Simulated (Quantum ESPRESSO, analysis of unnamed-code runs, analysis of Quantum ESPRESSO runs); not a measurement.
# Local vibrational mode of the N3VH centre in diamond (PBE) (Quantum ESPRESSO), part 2 of 2

Aim: the local vibrational mode of the N3VH centre in diamond, to be set beside the measurement. Set-up: PBE, SSSP 1.3 efficiency PBE, 32-site cell, PBE lattice, k: the single point 1/4 1/4 1/4. The model is a cell of 32 host atoms with 1 site emptied, N put on another atom's site, N put on another atom's site, N put on another atom's site and H put in between. The frequencies come from force constants among the defect atom and its neighbours, with the masses of the isotopes named. Other potentials or another program check that the number doesn't hang on one set of files.

Quantum ESPRESSO 7.5; PBE, SSSP 1.3 efficiency PBE, 32-site cell, PBE lattice, k: the single point 1/4 1/4 1/4.

So far: The starting structure; Relaxation, charge 0.

## (2) Relaxation, charge 0 (continued)

Level of this step: Quantum ESPRESSO plane-wave DFT, PBE, SSSP 1.3 efficiency PBE potentials; relaxation of all atoms of a defect supercell (Quantum ESPRESSO).

Relaxation path:

| step | energy less that of the first step (eV) |
| --- | --- |
| 0 | 0.0000 |
| 1 | -1.0544 |
| 2 | -1.4040 |
| 3 | -1.4609 |
| 4 | -1.4694 |
| 5 | -1.4716 |
| 6 | -1.4726 |
| 7 | -1.4729 |
| 8 | -1.4730 |
| 9 | -1.4730 |
| 10 | -1.4730 |

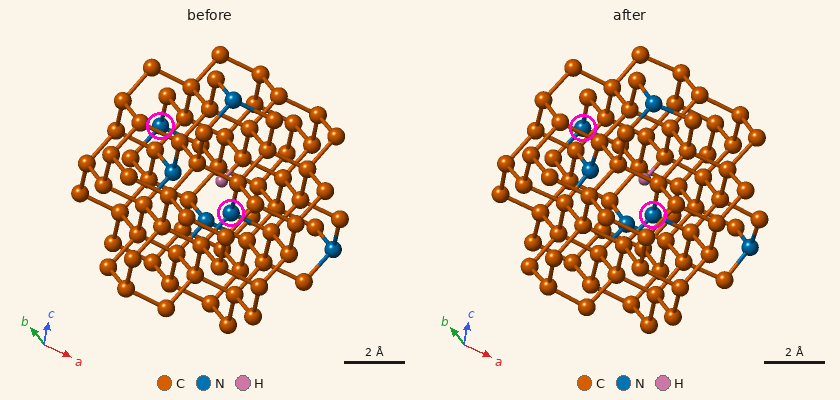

Before and after: the atoms that start within 5 Å of the centre. N25, which moves most, is ringed if it is among them.

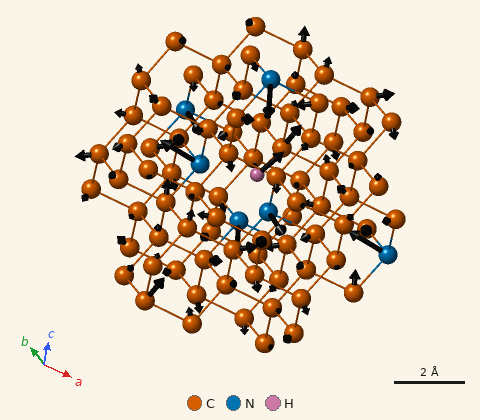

Displacements in the relaxation near the centre, exaggerated; the longest in the cell stands for 0.16 Å.

The atoms that moved most (Å):

| atom | dx | dy | dz | length |
| --- | --- | --- | --- | --- |
| N25 | -0.082 | 0.084 | -0.106 | 0.158 |
| N26 | -0.106 | -0.073 | 0.085 | 0.154 |
| N22 | 0.092 | -0.072 | -0.084 | 0.144 |
| H32 | 0.051 | 0.073 | 0.059 | 0.107 |
| C31 | 0.053 | 0.042 | 0.063 | 0.092 |
| C5 | -0.005 | 0.070 | 0.000 | 0.070 |
| C14 | 0.006 | -0.056 | -0.017 | 0.059 |
| C8 | -0.008 | 0.020 | -0.053 | 0.058 |

The relaxed structure:

```xyz
32
Lattice="-3.5720 3.5720 3.5720 3.5720 -3.5720 3.5720 3.5720 3.5720 -3.5720" Properties=species:S:1:pos:R:3 pbc="T T T"
C     1.7802    1.7882   -1.7900
C     1.8278    0.0052   -0.0006
C     1.7802   -1.7842    1.7825
C     5.3764    0.0124    0.0067
C    -0.0029    1.8358   -0.0006
C    -0.0029    0.0052    1.8300
C     3.5601    1.7427   -0.0048
C     3.5601    0.0011    1.7369
C    -1.7922    1.7882    1.7824
C     1.7346    3.5681   -0.0046
C     1.7346    0.0012    3.5623
C     0.0049    5.3845    0.0071
C    -0.0070    3.5681    1.7369
C    -0.0071    1.7427    3.5623
C     0.0047    0.0126    5.3787
C     0.9108    0.9189   -0.8837
C     0.9109   -0.8779    0.9132
C     4.4747    0.8855   -0.9158
C     4.4746   -0.9100    0.8798
C    -0.8860    0.9188    0.9130
C     2.6480    2.6561   -0.8806
N     2.7532    0.8118    0.8060
C     2.6480   -0.8747    2.6503
C     0.8776    4.4827   -0.9157
N     0.8038    2.7612    0.8061
N     0.8037    0.8119    2.7554
C     0.8776   -0.9099    4.4769
C    -0.9180    4.4827    0.8798
C    -0.8829    2.6561    2.6503
C    -0.9180    0.8855    4.4770
C     2.7310    2.7384    2.7329
H     2.1113    2.1162    2.1120
```

The atoms nearest to the centre after the run:

| atom | distance (Å) |
| --- | --- |
| H32 | 0.567 |
| C31 | 1.642 |
| N22 | 1.687 |
| N26 | 1.689 |
| N25 | 1.696 |
| C8 | 2.517 |
| C11 | 2.519 |
| C7 | 2.521 |
| C2 | 2.523 |
| C14 | 2.524 |
| C6 | 2.525 |
| C10 | 2.527 |
| C13 | 2.528 |
| C5 | 2.529 |
| C12 | 2.534 |
| C15 | 2.538 |

Neighbours of the added atoms: H32: C31 1.08, N22 1.95, N26 1.96 Å.

## (3) Atom N22 moved by 0.015 A along x

Force constants come from the forces after small displacements. One such run is shown.

This step: Quantum ESPRESSO plane-wave DFT, PBE, SSSP 1.3 efficiency PBE potentials; single point of a defect supercell.

The input, pw.in:

```
&CONTROL
  calculation = 'scf'
  prefix = 'pwscf'
  outdir = './tmp'
  pseudo_dir = './pseudo'
  tprnfor = .true.
  disk_io = 'low'
/
&SYSTEM
  ibrav = 0
  nat = 32
  ntyp = 3
  ecutwfc = 60
  ecutrho = 480
  nbnd = 68
  occupations = 'smearing'
  smearing = 'fd'
  degauss = 0.00073499
  nosym = .true.
/
&ELECTRONS
  conv_thr = 1d-10
  electron_maxstep = 100
  mixing_beta = 0.5
/
ATOMIC_SPECIES
C     12.0110 C.pbe-n-kjpaw_psl.1.0.0.UPF
N     14.0070 N.pbe-n-radius_5.UPF
H      1.0080 H.pbe-rrkjus_psl.1.0.0.UPF
CELL_PARAMETERS angstrom
  -3.5720337417    3.5720337417    3.5720337417
   3.5720337417   -3.5720337417    3.5720337417
   3.5720337417    3.5720337417   -3.5720337417
ATOMIC_POSITIONS crystal
C     -0.0002437546   -0.0013721338    0.4994874185
C      0.0006506775    0.2557613550    0.2565769038
[... 3 atom lines left out ...]
C      0.2568947859    0.2557593959    0.0003306548
C      0.2432732664    0.4976623991    0.7422685565
C      0.2432826090    0.7414549974    0.4984817427
[... 1 atom line left out ...]
C      0.4987995677    0.2421590789    0.7422560305
C      0.4988035003    0.7414464814    0.2429681758
[... 2 atom lines left out ...]
C      0.7425818690    0.4976564073    0.2429495410
[... 7 atom lines left out ...]
N      0.2264554744    0.5002995205    0.5011207658
[... 2 atom lines left out ...]
N      0.4993329224    0.2253442483    0.4990083176
N      0.4993415764    0.4981944534    0.2261461418
[... 4 atom lines left out ...]
C      0.7658646699    0.7648195508    0.7655909459
H      0.5918474927    0.5911620328    0.5917572089
K_POINTS crystal
1
0.25 0.25 0.25 1.0
```

Started as:

```sh
> OMP_NUM_THREADS=1 pw.x -in pw.in > pw.out
```

What it wrote:

```text
[banner, memory and clock lines left out]
          URL

     file C.pbe-n-kjpaw_psl.1.0.0.UPF: wavefunction(s)  2S 2P renormalized

     G-vector sticks info

     bravais-lattice index     =            0
     lattice parameter (alat)  =      11.6916  a.u.
     unit-cell volume          =    1230.2780 (a.u.)^3
     number of atoms/cell      =           32
     number of atomic types    =            3
     number of electrons       =       128.00
     number of Kohn-Sham states=           68
     kinetic-energy cutoff     =      60.0000  Ry
     charge density cutoff     =     480.0000  Ry
     scf convergence threshold =      1.0E-10
     mixing beta               =       0.5000
     number of iterations used =            8  plain     mixing
     Exchange-correlation= PBE
                           (   1   4   3   4   0   0   0)

     celldm(1)=  11.691630  celldm(2)=   0.000000  celldm(3)=   0.000000
     celldm(4)=   0.000000  celldm(5)=   0.000000  celldm(6)=   0.000000

     crystal axes: (cart. coord. in units of alat)
               a(1) = (  -0.577350   0.577350   0.577350 )
               a(2) = (   0.577350  -0.577350   0.577350 )
               a(3) = (   0.577350   0.577350  -0.577350 )

     reciprocal axes: (cart. coord. in units 2 pi/alat)
               b(1) = ( -0.000000  0.866025  0.866025 )
               b(2) = (  0.866025 -0.000000  0.866025 )
               b(3) = (  0.866025  0.866025  0.000000 )

     PseudoPot. # 1 for C  read from file:
     C.pbe-n-kjpaw_psl.1.0.0.UPF
     Pseudo is Projector augmented-wave + core cor, Zval =  4.0
     Generated using "atomic" code by A. Dal Corso  v.5.1
     Shape of augmentation charge: PSQ
     Using radial grid of 1073 points,  4 beta functions with:
                l(1) =   0
                l(2) =   0
                l(3) =   1
                l(4) =   1
     Q(r) pseudized with 0 coefficients

     PseudoPot. # 2 for N  read from file:
     N.pbe-n-radius_5.UPF
     Pseudo is Ultrasoft + core correction, Zval =  5.0
     Generated using "atomic" code by A. Dal Corso  v.5.1
     Using radial grid of 1085 points,  4 beta functions with:
                l(1) =   0
                l(2) =   0
                l(3) =   1
                l(4) =   1
     Q(r) pseudized with 0 coefficients

     PseudoPot. # 3 for H  read from file:
     H.pbe-rrkjus_psl.1.0.0.UPF
     Pseudo is Ultrasoft, Zval =  1.0
     Generated using "atomic" code by A. Dal Corso  v.5.1
     Using radial grid of  929 points,  2 beta functions with:
                l(1) =   0
                l(2) =   0
     Q(r) pseudized with 0 coefficients

     atomic species   valence    mass     pseudopotential
     C                 4.00    12.01100     C ( 1.00)
     N                 5.00    14.00700     N ( 1.00)
     H                 1.00     1.00800     H ( 1.00)

     No symmetry found

   Cartesian axes

     site n.     atom                  positions (alat units)
         1        C      tau(   1) = (   0.2877277   0.2890307  -0.2893121  )
         2        C      tau(   2) = (   0.2954230   0.0008465  -0.0000952  )
         3        C      tau(   3) = (   0.2877310  -0.2883778   0.2881007  )
         4        C      tau(   4) = (   0.8689916   0.0020113   0.0010889  )
         5        C      tau(   5) = (  -0.0004661   0.2967262  -0.0000946  )
         6        C      tau(   6) = (  -0.0004646   0.0008464   0.2957901  )
         7        C      tau(   7) = (   0.5754206   0.2816773  -0.0007695  )
         8        C      tau(   8) = (   0.5754185   0.0001786   0.2807400  )
         9        C      tau(   9) = (  -0.2896798   0.2890230   0.2880893  )
        10        C      tau(  10) = (   0.2803703   0.5767132  -0.0007490  )
[...]
22        N      tau(  22) = (   0.4474261   0.1312183   0.1302700  )
[...]
25        N      tau(  25) = (   0.1299152   0.4462900   0.1302900  )
        26        N      tau(  26) = (   0.1299032   0.1312278   0.4453622  )
        27        C      tau(  27) = (   0.1418432  -0.1470712   0.7236030  )
        28        C      tau(  28) = (  -0.1483692   0.7245488   0.1422090  )
        29        C      tau(  29) = (  -0.1426994   0.4293022   0.4283656  )
        30        C      tau(  30) = (  -0.1483794   0.1431319   0.7236127  )
        31        C      tau(  31) = (   0.4414107   0.4426175   0.4417268  )
        32        H      tau(  32) = (   0.3412554   0.3420469   0.3413597  )

     number of k points=     1  Fermi-Dirac smearing, width (Ry)=  0.0007
                       cart. coord. in units 2pi/alat
        k(    1) = (   0.4330127   0.4330127   0.4330127), wk =   2.0000000

     Dense  grid:   218679 G-vectors     FFT dimensions: (  81,  81,  81)

     Smooth grid:    77413 G-vectors     FFT dimensions: (  60,  60,  60)

     Check: negative core charge=   -0.000003

     Initial potential from superposition of free atoms

     starting charge     127.9988, renormalised to     128.0000
     Starting wfcs are  125 randomized atomic wfcs
     Checking if some PAW data can be deallocated...

     Self-consistent Calculation

     iteration #  1     ecut=    60.00 Ry     beta= 0.50
     Davidson diagonalization with overlap
     ethr =  1.00E-02,  avg # of iterations =  3.0

     total energy              =    -577.49579394 Ry
     estimated scf accuracy    <       1.91480248 Ry

     iteration #  2     ecut=    60.00 Ry     beta= 0.50
     Davidson diagonalization with overlap
     ethr =  1.50E-03,  avg # of iterations =  2.0

     total energy              =    -577.51780441 Ry
     estimated scf accuracy    <       0.28177109 Ry

     iteration #  3     ecut=    60.00 Ry     beta= 0.50
     Davidson diagonalization with overlap
     ethr =  2.20E-04,  avg # of iterations =  5.0

     total energy              =    -577.54630179 Ry
     estimated scf accuracy    <       0.01255912 Ry

     iteration #  4     ecut=    60.00 Ry     beta= 0.50
     Davidson diagonalization with overlap
     ethr =  9.81E-06,  avg # of iterations =  9.0

     total energy              =    -577.54938933 Ry
     estimated scf accuracy    <       0.00105446 Ry

     iteration #  5     ecut=    60.00 Ry     beta= 0.50
     Davidson diagonalization with overlap
     ethr =  8.24E-07,  avg # of iterations =  3.0

     total energy              =    -577.54967926 Ry
     estimated scf accuracy    <       0.00013448 Ry

     iteration #  6     ecut=    60.00 Ry     beta= 0.50
     Davidson diagonalization with overlap
     ethr =  1.05E-07,  avg # of iterations =  4.0

     total energy              =    -577.54971887 Ry
     estimated scf accuracy    <       0.00001869 Ry

     iteration #  7     ecut=    60.00 Ry     beta= 0.50
     Davidson diagonalization with overlap
     ethr =  1.46E-08,  avg # of iterations =  2.0

     total energy              =    -577.54972273 Ry
     estimated scf accuracy    <       0.00000099 Ry

     iteration #  8     ecut=    60.00 Ry     beta= 0.50
     Davidson diagonalization with overlap
     ethr =  7.77E-10,  avg # of iterations =  5.0

     total energy              =    -577.54972315 Ry
     estimated scf accuracy    <       0.00000044 Ry

     iteration #  9     ecut=    60.00 Ry     beta= 0.50
     Davidson diagonalization with overlap
     ethr =  3.47E-10,  avg # of iterations =  3.0

     total energy              =    -577.54972327 Ry
     estimated scf accuracy    <       0.00000004 Ry

     iteration # 10     ecut=    60.00 Ry     beta= 0.50
     Davidson diagonalization with overlap
     ethr =  3.19E-11,  avg # of iterations =  3.0

     total energy              =    -577.54972328 Ry
     estimated scf accuracy    <       0.00000002 Ry

     iteration # 11     ecut=    60.00 Ry     beta= 0.50
     Davidson diagonalization with overlap
     ethr =  1.31E-11,  avg # of iterations =  4.0

     total energy              =    -577.54972328 Ry
     estimated scf accuracy    <          8.9E-10 Ry

     iteration # 12     ecut=    60.00 Ry     beta= 0.50
     Davidson diagonalization with overlap
     ethr =  6.97E-13,  avg # of iterations =  4.0

     total energy              =    -577.54972328 Ry
     estimated scf accuracy    <          4.1E-10 Ry

     iteration # 13     ecut=    60.00 Ry     beta= 0.50
     Davidson diagonalization with overlap
     ethr =  3.19E-13,  avg # of iterations =  3.0

     End of self-consistent calculation

          k = 0.4330 0.4330 0.4330 (  9700 PWs)   bands (ev):

    -7.8586  -7.7863  -7.7745  -6.8472  -4.8290  -4.8272  -3.3503  -2.9117
    -2.9078  -2.8617  -2.7649  -2.7600  -2.6633  -2.5883  -2.5881  -1.3984
     1.3841   1.3896   1.5364   1.6219   1.6243   1.7739   1.7745   1.7833
     1.9567   2.1263   2.1310   3.4888   5.2384   5.2605   5.4001   5.4139
     5.4170   5.4636   5.8119   5.8190   5.8203   6.0267   6.0300   6.1391
     6.5371   6.6211   6.6218   7.0747   7.3021   7.3028   7.5938   7.6023
     7.8345   7.9006   7.9227   7.9272   7.9551   8.9230   8.9331   9.0080
    10.6764  10.6826  10.6857  10.8897  10.8918  12.1151  12.6402  12.6500
    18.0738  18.0760  18.3729  18.4983

     the Fermi energy is    15.2787 ev

!    total energy              =    -577.54972329 Ry
     estimated scf accuracy    <          1.0E-11 Ry
     smearing contrib. (-TS)   =       0.00000000 Ry
     internal energy E=F+TS    =    -577.54972329 Ry

     The total energy is F=E-TS. E is the sum of the following terms:
     one-electron contribution =     112.26378164 Ry
     hartree contribution      =      40.31722025 Ry
     xc contribution           =    -148.33442274 Ry
     ewald contribution        =    -409.26984019 Ry
     one-center paw contrib.   =    -172.52646224 Ry

     convergence has been achieved in  13 iterations

     Forces acting on atoms (cartesian axes, Ry/au):

     atom    1 type  1   force =     0.00008909   -0.00011399   -0.00043049
     atom    2 type  1   force =     0.00474409    0.00239229    0.00243453
     atom    3 type  1   force =     0.00012527   -0.00042668   -0.00010110
     atom    4 type  1   force =    -0.00027826    0.00011791    0.00008361
     atom    5 type  1   force =     0.00009440    0.00017533   -0.00016656
     atom    6 type  1   force =     0.00008215   -0.00017886    0.00017649
     atom    7 type  1   force =     0.00599659    0.00117049   -0.00044082
     atom    8 type  1   force =     0.00598517   -0.00047822    0.00119788
     atom    9 type  1   force =    -0.00019123   -0.00015212   -0.00016241
     atom   10 type  1   force =     0.00020830    0.00035926   -0.00002981
[...]
atom   28 type  1   force =     0.00013499   -0.00006604    0.00013072
     atom   29 type  1   force =    -0.00049176    0.00035851    0.00036512
     atom   30 type  1   force =     0.00014896    0.00014688   -0.00003133
     atom   31 type  1   force =    -0.00020950    0.00000619   -0.00002491
     atom   32 type  3   force =    -0.00028786    0.00031178    0.00003919

     Total force =     0.025121     Total SCF correction =     0.000004
```

At this level the gap is 5.42 eV on the k-mesh of the self-consistent run, which can miss the band edges.

## (4) Local vibrational modes

Analysis of the runs above: force constants by central differences of Quantum ESPRESSO plane-wave DFT, PBE, SSSP 1.3 efficiency PBE potentials forces among the atoms nearest to a defect, the others at rest.

The modes with the largest weight on the probed atoms (the light atom of a pair), for the masses of each isotope. Modes of the displaced atoms (local only where they lie over the host's phonons):

| isotopes | mode (cm⁻¹) | share of the defect atoms |
| --- | --- | --- |
| H | 3178 | 0.927 |
| H | 1334 | 0.832 |
| H | 1332 | 0.831 |

## (5) Summary of results

| Quantity | Value |
| --- | --- |
| distance from the defect atom to its nearest neighbour | 1.076 Å |
| C-H stretch, 1H | 3178 cm⁻¹ |
| C-H bend, 1H | 1333 cm⁻¹ |

C-H stretch, 1H: computed 3178 cm⁻¹, measured 3107 cm⁻¹; 71 cm⁻¹ (2 %) above the measurement. C-H bend, 1H: computed 1333 cm⁻¹, measured 1405 cm⁻¹; 72 cm⁻¹ (5 %) below the measurement. The computed value is harmonic, while the measured line is the anharmonic fundamental, which for X–H stretches usually lies a few per cent lower. Only the named neighbours move, so modes near the host's band are approximate. Limits: the periodic copies of the defect are only 6.2 Å apart.

[Logs are printed without paths, hosts, clocks, repeated set-up lines and the standing remarks that a program may print on its own settings, such as how far it seeks lower states.]

[Hosts, paths, dates, database ids (printed as entryN), source tags and the programs' standing remarks are cut or masked in the printed files.]

[For some hosts the program warned that the k-mesh of the response run may be too coarse for force constants and the static dielectric constant; such warnings are not shown here.]
